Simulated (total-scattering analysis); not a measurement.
# Chemical order in liquid Cu₈₃Pt₁₇

Liquid Cu₈₃Pt₁₇ at 1110 K, in a periodic box of 600 atoms; classical molecular dynamics, EAM universal-3 functions (Foiles, Baskes and Daw, Phys. Rev. B 33, 7983 (1986)). The density is 10.73 g/cm³. All curves are averages over 8.0 ps. How it was made: 600 atoms placed at random at 10.3 g/cm³, melted at 2760 K for 8 ps, cooled at 100 K/ps. Whether it lies above its melting point isn't tested.

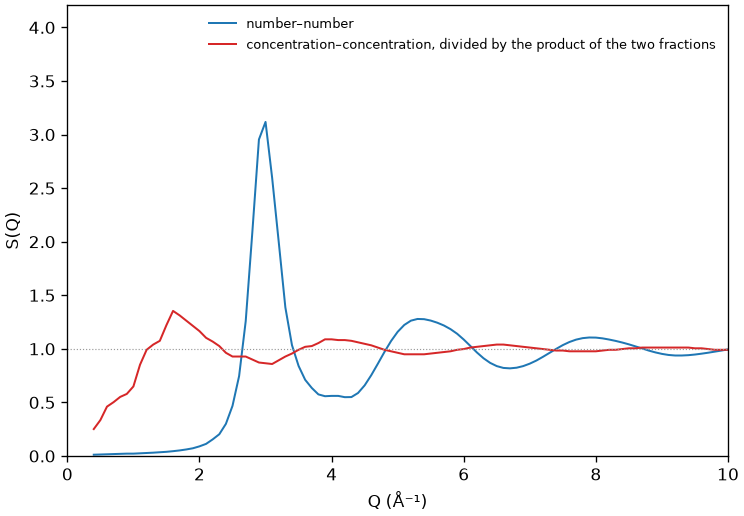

The number–number function only asks where atoms sit, not which kind they are. It is highest at 2.97 Å⁻¹. The concentration function asks how Cu and Pt are spread over those places. It would be 1 at every Q in a random mix; here it lies between 0.25 and 1.35. Counted within 3.6 Å, 19 % of the neighbours of Cu are Pt, which makes up 17 % of all atoms, and 89 % of those of Pt are Cu (83 % of all atoms): unlike neighbours are preferred.

Unless a measurement is named, the values are calculated.

The run (LAMMPS, dynamics of 36882 steps in all, Cu62Pt13, 600 atoms) took 21 s on 1 thread of Intel Xeon 6975P-C (Granite Rapids), shared host.
